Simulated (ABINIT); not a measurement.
A series of runs on AlPO4 (P6_3mc).

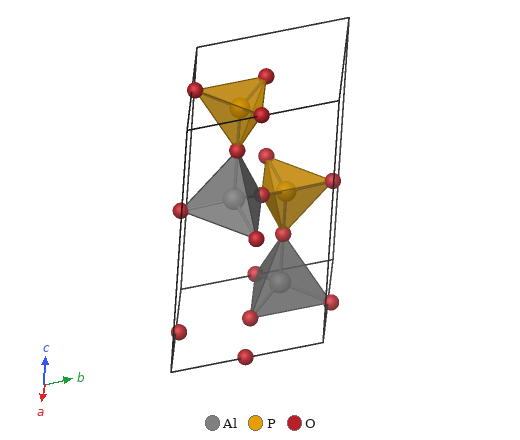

The structure (aluminium grey, phosphorus orange, oxygen red). Bonds to atoms that aren't drawn are left out. Some periodic images of atoms are drawn too.

```xyz
12
Lattice="5.2860 0.0000 0.0000 -2.6430 4.5778 0.0000 0.0000 0.0000 8.6294" Properties=species:S:1:pos:R:3 pbc="T T T"
Al    0.0000    3.0519    0.5346
Al    2.6430    1.5259    4.8493
P     2.6430    1.5259    8.0857
P     0.0000    3.0519    3.7710
O    -1.2364    2.3380    4.2753
O     2.6430    0.0982    8.5900
O     3.8794    2.2398    8.5900
O     0.0000    3.0519    2.2570
O     2.6430    1.5259    6.5717
O     1.2364    2.3380    4.2753
O     0.0000    4.4796    4.2753
O     1.4066    2.2398    8.5900
```

The cell and positions are those that the Materials Project relaxed with its own functionals (PBE, PBE+U or r2SCAN), kept fixed.

G0W0 on LDA (3×3×2 mesh, Godby-Needs plasmon pole), bands and screening cutoff raised together. Program: ABINIT 10.8.3.

| run | 1000 / bands | G0W0 gap (eV) |
| --- | --- | --- |
| 485 bands, screening to 201.4 eV | 2.062 | 8.484 |
| 344 bands, screening to 157 eV | 2.907 | 8.397 |
| 242 bands, screening to 120.8 eV | 4.132 | 8.316 |
| 121 bands, screening to 68.6 eV | 8.264 | 8.331 |
| 88 bands, screening to 50.3 eV | 11.36 | 8.607 |

**Question.** Fit the values against 1000 / bands by a straight line and predict the withheld run, 168 bands, screening to 90.6 eV (1000 / bands = 5.952). How good is the prediction?

Least squares: the means are x = 5.746 and y = 8.427 eV; Σ(x − x̄)(y − ȳ) = 0.8237 and Σ(x − x̄)² = 62.14, so the slope is 0.01326.

G0W0: 8.351 +0.01326 x eV, with an r.m.s. residual of 0.097 eV. It predicts 8.430 eV; the run gave 8.253 eV, a miss of −0.177 eV, 50 % of the range of the series. The form is too simple for this series: the cheapest rung is not yet where the law holds.

With all rows in place the slope between neighbours lies between -0.1029 and +0.08906, so the series is no line and its intercept is not to be trusted.

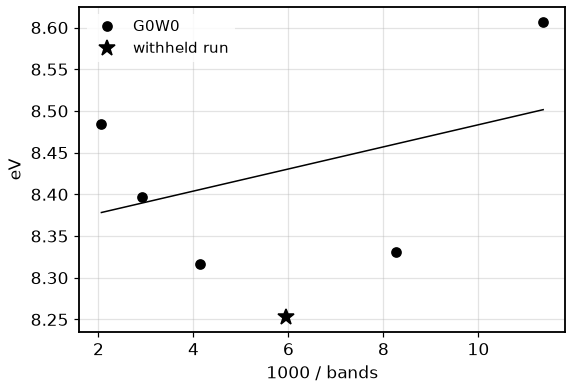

The fit and the withheld run.

Limits: not at the basis limit; coarse k mesh.

Measured cost of this study's runs, whether or not they are used above (ABINIT, LDA, AlPO4, 12 atoms, k-mesh 3×3×2, cutoff 36 Ha), on shared hosts:

| run | bands | screening cutoff | frequencies | hardware | wall time |
| --- | --- | --- | --- | --- | --- |
| SCF | – | – | – | 6 MPI ranks of Arm Neoverse V1 | 45 s |
| states at fixed density | 533 | – | – | 6 MPI ranks of Arm Neoverse V1 | 14 min |
| screening | 88 | 1.9 Ha | plasmon pole | 8 MPI ranks of Arm Neoverse V1 | 42 s |
| G0W0 self-energy | 88 | 1.9 Ha | plasmon pole | 8 MPI ranks of Arm Neoverse V1 | 6.2 s |
| screening | 121 | 2.5 Ha | plasmon pole | 8 MPI ranks of Arm Neoverse V1 | 72 s |
| G0W0 self-energy | 121 | 2.5 Ha | plasmon pole | 8 MPI ranks of Arm Neoverse V1 | 8.6 s |
| screening | 168 | 3.3 Ha | plasmon pole | 8 MPI ranks of Arm Neoverse V1 | 1.9 min |
| G0W0 self-energy | 168 | 3.3 Ha | plasmon pole | 8 MPI ranks of Arm Neoverse V1 | 13 s |
| screening | 242 | 4.4 Ha | plasmon pole | 8 MPI ranks of Arm Neoverse V1 | 3.6 min |
| G0W0 self-energy | 242 | 4.4 Ha | plasmon pole | 8 MPI ranks of Arm Neoverse V1 | 33 s |
| screening | 344 | 5.8 Ha | plasmon pole | 8 MPI ranks of Arm Neoverse V1 | 7.1 min |
| G0W0 self-energy | 344 | 5.8 Ha | plasmon pole | 8 MPI ranks of Arm Neoverse V1 | 91 s |
| screening | 485 | 7.4 Ha | plasmon pole | 8 MPI ranks of Arm Neoverse V1 | 16 min |
| G0W0 self-energy | 485 | 7.4 Ha | plasmon pole | 8 MPI ranks of Arm Neoverse V1 | 4.2 min |

Each time is that of one step. Some steps read the files of earlier runs, which need not all be listed here.

[Paths, hosts, dates, memory and timing lines, banners, echoed tables and standing remarks are left out of the program output.]

[Logs are printed without paths, hosts, clocks, repeated set-up lines and the standing remarks that a program may print on its own settings, such as how far it seeks lower states.]

[Runs of the session that timed out or met a known fault of the program may be left out.]

[Hosts, paths, dates, database ids (printed as entryN), source tags and the programs' standing remarks are cut or masked in the printed files.]

[G0W0 gaps are taken among the corrected bands and points alone; a level outside them can change the order at an edge.]

[Where the unnamed code stands beside ABINIT at settings called matched, ABINIT's density can come from a denser mesh and the files from another edition; pairs whose starting gaps differed by over 0.03 eV were left out, so agreement reads better than it is.]
